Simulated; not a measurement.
Cu$_{2}$F$_{2}$ (charge +1): single-point calculation

The run: single-point calculation of Cu$_{2}$F$_{2}$, charge +1, multiplicity 4. Method and program: UKS PBE0-D4/def2-SVP.

The geometry comes from this level: B3LYP-D4/def2-SVP.

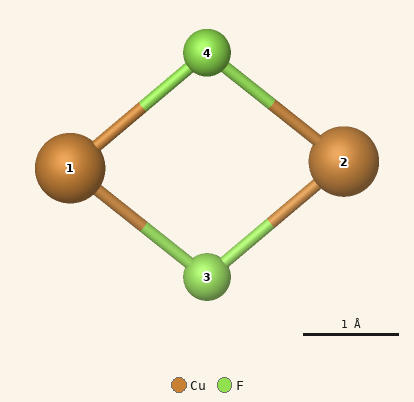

*The input geometry (ball-and-stick view, seen at a tilt; atoms are numbered from 1 in the order of the input). Sticks mark near contacts.*

### The input
```yaml
crystal:
  periodic: [false, false, false]
  atoms:
    - {symbol: Cu, position_ang: [-0.709848, 1.175877, -0.452339]}
    - {symbol: Cu, position_ang: [0.709815, -1.175703, 0.452295]}
    - {symbol: F, position_ang: [-0.229526, 0.311551, 1.170378]}
    - {symbol: F, position_ang: [0.229560, -0.311725, -1.170323]}
basis:
  gaussian: {orbitals: def2-SVP, initial_orbitals: start.molden}
total_charge: 1
magnetization: {spin_polarized: true, initial_magnetization: 3}
hamiltonian: {xc: pbe0, dispersion: d4}
output: {orbitals: {seedname: orbitals}}
```

Launched with:
```bash
dft run in.yaml --threads 4 --pin off --events-out ev --progress --plain --max-ram 3916MiB
```

### Output
```
Functional definition: PBE0
  name "PBE0"
  cite "Adamo & Barone, J. Chem. Phys. 110, 6158 (1999) doi:10.1063/1.478522"
  cite "Perdew, Burke & Ernzerhof, Phys. Rev. Lett. 77, 3865 (1996) doi:10.1103/PhysRevLett.77.3865"
  parent pbe
  parameter a = 0.25
  parameter kappa = 0.804
  parameter beta = 0.06672455060314922
  exchange = (1 - a)*pbe_x(kappa = kappa, mu = beta*pi^2/3) + a*exact_x
  correlation = pbe_c(beta = beta)
957 factors; integrals over basis functions are off by at most 9.1e-4 eV
mean field evaluation 1: about -94669.9850 eV, gradient 2.3e0 eV
mean field evaluation 2: about -94670.0192 eV, gradient 6.6e-2 eV
mean field evaluation 4: about -94670.1516 eV, gradient 1.2e-3 eV
mean field evaluation 8: about -94660.8792 eV, gradient 5.3e1 eV
mean field evaluation 16: about -94670.1515 eV, gradient 1.2e-1 eV
mean field evaluation 32: about -94670.1516 eV, gradient 2.9e-5 eV
mean field -94670.15160212 eV, -3479.0639016446 hartree, gradient 1.8e-5 eV, S^2 3.753018; 7 other end points of the search recorded, 0 dependent functions left out
reference -94670.15165688 eV, -3479.0639036568 hartree; 39, 36 occupied and 51, 54 virtual orbitals, 957 factors
Total energy: -94670.21831230 eV, -3479.0663531983 hartree
```

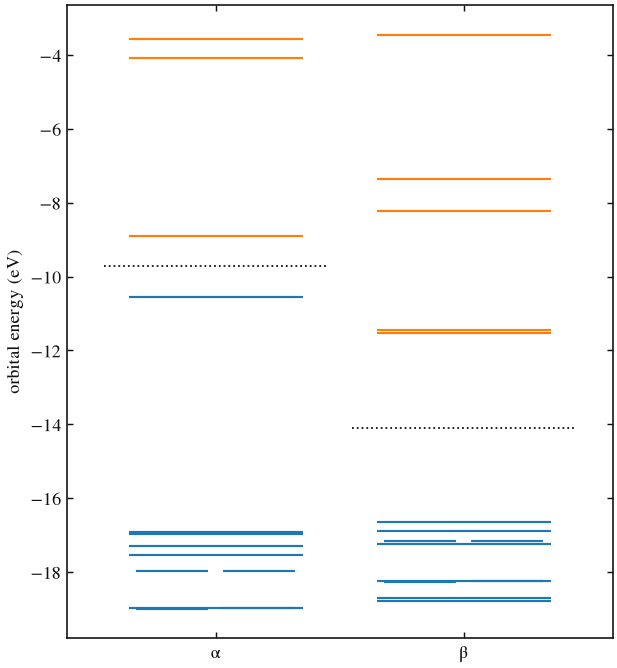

*Orbital energies near the frontier for α and β spins; the dotted line parts filled from empty levels, and levels within 0.02 eV of each other stand side by side.*

α: highest filled −10.56 eV, lowest empty −8.89 eV, 1.67 eV apart; β: highest filled −16.65 eV, lowest empty −11.54 eV, 5.11 eV apart.

### Key numbers

- outcome: converged
- total energy: −94670.2183 eV
- mean-field energy: −94670.1517 eV
- dispersion energy: −0.0667 eV
- ⟨S²⟩: 3.753
- SCF solution under orbital rotations: stable
- HOMO (either spin): −10.56 eV
- LUMO (either spin): −11.54 eV
- hardware: 4 threads of Arm Neoverse V2, 95 GiB of memory available, shared host
- wall time: 4.6 s (CPU time 17 s)
- peak memory: 0.33 GiB
